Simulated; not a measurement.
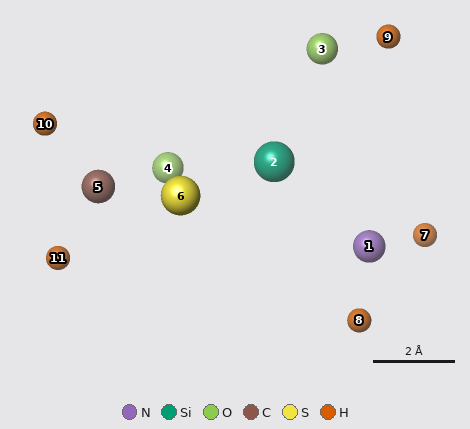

*The input geometry (ball-and-stick view, seen on its broad side; atoms are numbered from 1 in the order of the input). Sticks are drawn by distance; a stretched bond gets none, so the picture shows separate pieces.*

**Run report: CH5NO2SSi, single-point calculation**

CH5NO2SSi, multiplicity 3, computed with UKS rPW86-PBE/def2-TZVP.

Some settings of this run were made unusual or wrong on purpose. The geometry comes from this level: PBE0-D4/def2-TZVP. Figures and captions count atoms from 1; the log counts them from 0 in places.

Input:
```yaml
crystal:
  periodic: [false, false, false]
  atoms:
    - {symbol: N, position_ang: [-1.414544, -2.992609, 1.284860]}
    - {symbol: Si, position_ang: [0.281816, -0.334417, 0.765230]}
    - {symbol: O, position_ang: [2.601513, -0.320799, 2.793153]}
    - {symbol: O, position_ang: [1.490543, 0.302626, -2.053199]}
    - {symbol: C, position_ang: [0.143688, 2.553299, -2.592703]}
    - {symbol: S, position_ang: [-1.981292, 2.912669, 0.159908]}
    - {symbol: H, position_ang: [-0.599385, -4.623320, 1.828525]}
    - {symbol: H, position_ang: [-3.084492, -3.266723, 0.417976]}
    - {symbol: H, position_ang: [2.223594, -0.859103, 4.480360]}
    - {symbol: H, position_ang: [1.423062, 4.164894, -2.722525]}
    - {symbol: H, position_ang: [-0.960540, 2.355772, -4.322653]}
basis:
  gaussian: {orbitals: def2-TZVP}
magnetization: {spin_polarized: true, initial_magnetization: 2}
hamiltonian: {xc: {name: rPW86-PBE}}
output: {forces: true}
```

Launched with:
```bash
dft run in.yaml --threads 4 --pin off --events-out ev --progress --plain --max-ram 10444MiB
```

Output:
```
Functional definition: rPW86-PBE
  name "rPW86-PBE"
  cite "Murray, Lee & Langreth, J. Chem. Theory Comput. 5, 2754 (2009) doi:10.1021/ct900365q"
  cite "Perdew, Burke & Ernzerhof, Phys. Rev. Lett. 77, 3865 (1996) doi:10.1103/PhysRevLett.77.3865"
  parent pbe
  exchange = rpw86_x
  correlation = pbe_c
1370 factors; their error is unknown
mean field evaluation 1: about -25329.9175 eV, gradient 1.2e2 eV
mean field evaluation 2: about -23385.9472 eV, gradient 3.6e2 eV
mean field evaluation 4: about -25225.2084 eV, gradient 1.6e2 eV
mean field evaluation 8: about -25414.4031 eV, gradient 3.7e0 eV
mean field evaluation 16: about -25417.0383 eV, gradient 2.2e-1 eV
mean field evaluation 32: about -25417.0429 eV, gradient 2.5e-6 eV
mean field evaluation 64: about -25416.9732 eV, gradient 1.0e-3 eV
mean field evaluation 96: about -25408.3240 eV, gradient 2.2e1 eV
mean field evaluation 128: about -25410.7400 eV, gradient 3.1e1 eV
mean field evaluation 160: about -25416.0241 eV, gradient 4.7e0 eV
mean field evaluation 192: about -25416.2932 eV, gradient 2.8e0 eV
mean field evaluation 224: about -25416.8299 eV, gradient 2.8e0 eV
mean field -25417.04290031 eV, -934.0590982958 hartree, gradient 2.5e-6 eV, S^2 4.812812; 12 other end points of the search recorded, 0 dependent functions left out
the calculation of the forces begins
reference -25417.04309972 eV, -934.0591056242 hartree; 33, 31 occupied and 195, 197 virtual orbitals, 1370 factors
Total energy: -25417.04309972 eV, -934.0591056242 hartree
Atom 0 at    -1.414544    -2.992609     1.284860 Å, force    -0.755995    -1.733232    -0.434267 eV/Å
Atom 1 at     0.281816    -0.334417     0.765230 Å, force     0.741818     0.301046    -0.139966 eV/Å
Atom 2 at     2.601513    -0.320799     2.793153 Å, force    -1.482740    -0.881973     1.899397 eV/Å
Atom 3 at     1.490543     0.302626    -2.053199 Å, force    -0.937879     0.686916     0.760140 eV/Å
Atom 4 at     0.143688     2.553299    -2.592703 Å, force     0.265041     0.563976    -1.040147 eV/Å
Atom 5 at    -1.981292     2.912669     0.159908 Å, force     0.725671    -0.569520    -0.387214 eV/Å
Atom 6 at    -0.599385    -4.623320     1.828525 Å, force    -1.152259     2.010781    -0.779702 eV/Å
Atom 7 at    -3.084492    -3.266723     0.417976 Å, force     2.201199     0.202328     1.127007 eV/Å
Atom 8 at     2.223594    -0.859103     4.480360 Å, force     0.511454     0.904072    -2.861788 eV/Å
Atom 9 at     1.423062     4.164894    -2.722525 Å, force    -1.310196    -1.691904     0.087661 eV/Å
Atom 10 at    -0.960540     2.355772    -4.322653 Å, force     1.193885     0.207509     1.768878 eV/Å
Dipole moment:    -0.493464    -0.719253     0.455631 e Å
```

Outcome:

```csv
quantity,value
outcome,converged
total energy,−25417.0431 eV
⟨S²⟩,4.813
SCF solution under orbital rotations,stable
largest force (length of the vector),3.044 eV/Å
dipole moment,4.73 D
hardware,"4 threads of Intel Xeon, 15 GiB of memory available, shared host"
wall time,35 s (CPU time 2.1 min)
peak memory,0.81 GiB
```

Diagnosis:

The input was spoiled on purpose: the coordinates are scaled as if typed in the wrong unit. The run converged all the same; its numbers are those of the faulty input and shouldn't be used. ⟨S²⟩ is 4.81 against 2.00 for a pure state: the solution is spin-contaminated.
